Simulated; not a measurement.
Run report: CH3AlOSi, single-point calculation

The run: single-point calculation of CH3AlOSi. Method and program: RKS PBE0-D4/def2-TZVPP.

The geometry comes from this level: PBE0-D4/def2-TZVP.

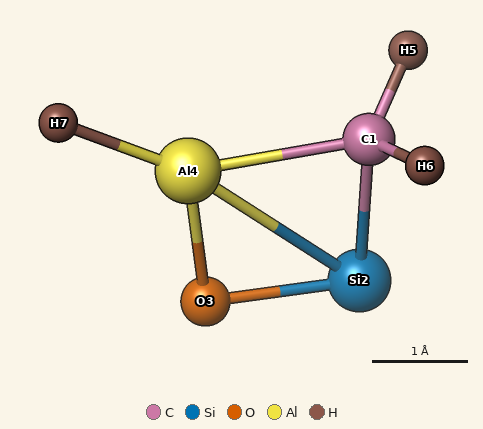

The structure as given in the input (ball-and-stick view, seen at a tilt; atoms are numbered from 1 in the order of the input). Sticks mark near contacts.

## Input file
```yaml
crystal:
  periodic: [false, false, false]
  atoms:
    - {symbol: C, position_ang: [-0.721163, -1.112514, -0.915881]}
    - {symbol: Si, position_ang: [-0.711026, -1.534492, 0.975997]}
    - {symbol: O, position_ang: [-0.109439, -0.022079, 1.349004]}
    - {symbol: Al, position_ang: [-0.151673, 0.624855, -0.271748]}
    - {symbol: H, position_ang: [-1.657563, -1.269671, -1.456961]}
    - {symbol: H, position_ang: [0.054493, -1.683576, -1.443776]}
    - {symbol: H, position_ang: [0.169449, 2.120996, -0.667455]}
basis:
  gaussian: {orbitals: def2-TZVPP}
hamiltonian: {xc: pbe0, dispersion: d4}
output: {orbitals: {seedname: orbitals}}
```

Hardware: 2 threads of Arm Neoverse V2, 23 GiB of memory available, shared host.

Launch command:
```bash
dft run in.yaml --threads 2 --pin off --events-out ev --progress --plain --max-ram 4352MiB
```

## Log
```
Functional definition: PBE0
  name "PBE0"
  cite "Adamo & Barone, J. Chem. Phys. 110, 6158 (1999) doi:10.1063/1.478522"
  cite "Perdew, Burke & Ernzerhof, Phys. Rev. Lett. 77, 3865 (1996) doi:10.1103/PhysRevLett.77.3865"
  parent pbe
  parameter a = 0.25
  parameter kappa = 0.804
  parameter beta = 0.06672455060314922
  exchange = (1 - a)*pbe_x(kappa = kappa, mu = beta*pi^2/3) + a*exact_x
  correlation = pbe_c(beta = beta)
1099 factors; their error is unknown
mean field evaluation 1: about -17587.6900 eV, gradient 7.9e1 eV
mean field evaluation 2: about -17559.3160 eV, gradient 1.3e2 eV
mean field evaluation 4: about -17599.8088 eV, gradient 1.3e1 eV
mean field evaluation 8: about -17600.1971 eV, gradient 2.3e-1 eV
mean field -17600.19719598 eV, -646.7953171101 hartree, gradient 8.4e-5 eV, S^2 0.000000; 0 other end points of the search recorded, 0 dependent functions left out
reference -17600.19722779 eV, -646.7953182791 hartree; 22, 22 occupied and 166, 166 virtual orbitals, 1099 factors
Total energy: -17600.33838327 eV, -646.8005056473 hartree
```

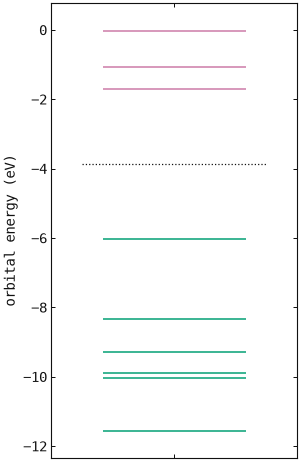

Orbital energies near the frontier; the dotted line parts filled from empty levels, and levels within 0.02 eV of each other stand side by side. Highest filled −6.02 eV, lowest empty −1.70 eV, 4.32 eV apart.

## Results in brief

```json
{"quantity": "outcome", "value": "converged"}
{"quantity": "total energy", "value": "−17600.3384 eV"}
{"quantity": "mean-field energy", "value": "−17600.1972 eV"}
{"quantity": "dispersion energy", "value": "−0.1412 eV"}
{"quantity": "SCF solution under orbital rotations", "value": "stable"}
{"quantity": "HOMO", "value": "−6.02 eV"}
{"quantity": "LUMO", "value": "−1.70 eV"}
{"quantity": "wall time", "value": "2.5 s (CPU time 4.9 s)"}
{"quantity": "peak memory", "value": "0.36 GiB"}
```
